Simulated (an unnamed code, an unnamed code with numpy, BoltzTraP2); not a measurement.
# CdTe: |S| of holes against n = N_ionised, fitted and tested on a withheld row

System: CdTe, 2 Cd and 2 Te in the cell, space group P6_3mc. Cell as run: a = 4.524, b = 4.524, c = 7.427 Å, angles 90.0, 90.0, 120.0°, 4 atoms. From the study “CdTe: polar coupling, polarons and model mobilities”.

Method: DFT LDA, scalar-relativistic, plane waves, PAW (unnamed code). Settings shared by all rows: cutoff 420 eV. The relaxation-time mobilities include in-scattering, computed again from the inputs after a first pass without it. The continuum model cannot tell whether a carrier traps itself on a few atoms, as holes do in many halides and oxides. Two models stand side by side: the polaron model dresses the carrier and counts polar modes alone, while the relaxation-time model keeps the bare mass and adds acoustic and impurity scattering, so their mobilities need not agree. Hellwarth's formula also reads low where kT is well under the phonon energy, by about 3kT/2ħω. These are closed-form models on parabolic, isotropic bands, good for trends.

Parabolic valleys; elastic rates added, polar scattering with in-scattering (Rode's ladder).

Computed values, one withheld:

```
n = N_ionised (cm⁻³)  |S| of holes (μV/K)
            1.000e15                 1114
            1.000e16                  917
            1.000e17                    ?
            1.000e18                  541
            1.000e19                  355
            1.000e20                  164
```

Choose a law, fit it, and give the withheld |S| of holes (n = N_ionised = 1.000e17 cm⁻³).

**Law.** For a non-degenerate semiconductor the Seebeck coefficient moves by (k/e) ln 10 = 198 μV/K for each decade of carriers, a straight line in log10 n. Only rows with |S| over 200 μV/K (a picked bound, near the onset of degeneracy) and past any maximum of |S| are used. In symbols, S = c0 + c1 log10 n, with |S| of holes in μV/K.

**Fit.** Least squares on 4 rows: the means are 17 for log10 n and 731.75 for the value; the sums about the means are Sxx = 10 and Sxy = -1894. So c1 = Sxy/Sxx = -189.4 and c0 = 731.75 − c1 × 17 = 3951.55.

```
n = N_ionised (cm⁻³)  log10 n  computed     fit  computed − fit
            1.000e15       15      1114  1110.6             3.4
            1.000e16       16       917   921.2            -4.2
            1.000e18       18       541   542.3            -1.3
            1.000e19       19       355   353.0             2.0
```

The slope is -189 μV/K a decade, 95 % of the non-degenerate 198.

**Prediction.** At n = N_ionised = 1.000e17 cm⁻³, log10 n = 17, so the law predicts 731.8 μV/K. The computed value is 724 μV/K, 7.8 below the prediction (1.1 % of it). The row lies between fitted rows, so this is an interpolation. The miss is 2.6 times the rms residual of the fit, 3.0.

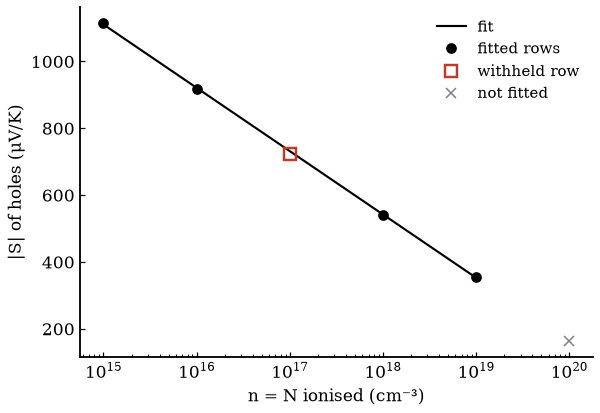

The rows, the fitted law and the withheld row.

Measured cost of this study's runs, whether or not they are used above (LDA, CdTe, 4 atoms), all on 2 threads of Arm Neoverse N1, shared host:

| program | run | k-mesh | cutoff | dense mesh | runs | wall time |
| --- | --- | --- | --- | --- | --- | --- |
| unnamed code | SCF | 6×6×4 | 420 eV | – | 2 | 9.3 to 9.4 s each |
| unnamed code | cell relaxation | 9×9×6 | 420 eV | – | 2 | 78 s to 2.4 min each |
| unnamed code | SCF | 9×9×6 | 420 eV | – | 1 | 75 s |
| unnamed code | SCF, dense-mesh levels and bands, from a saved state | 9×9×6 | 420 eV | 18×18×8 | 1 | 2.1 min |
| unnamed code | SCF and states at listed k-points, from a saved state | 9×9×6 | 420 eV | – | 1 | 70 s |
| BoltzTraP2 | BoltzTraP2 interpolation and integration | – | – | 18×18×8 | 1 | 7.3 s |
| unnamed code | relaxation of atoms and states at listed k-points | 6×6×4 | 420 eV | – | 6 | 21 to 87 s each |
| unnamed code | relaxation of atoms | 6×6×4 | 420 eV | – | 2 | 62 to 85 s each |
| unnamed code | DFPT phonons | 9×9×6 | 420 eV | – | 1 | 22 min |

[Launcher and loader lines and one remark on files are left out of these logs.]

[Logs are printed without paths, hosts, clocks, repeated set-up lines and the standing remarks that a program may print on its own settings, such as how far it seeks lower states.]

[Hosts, paths, dates, database ids (printed as entryN), source tags and the programs' standing remarks are cut or masked in the printed files.]
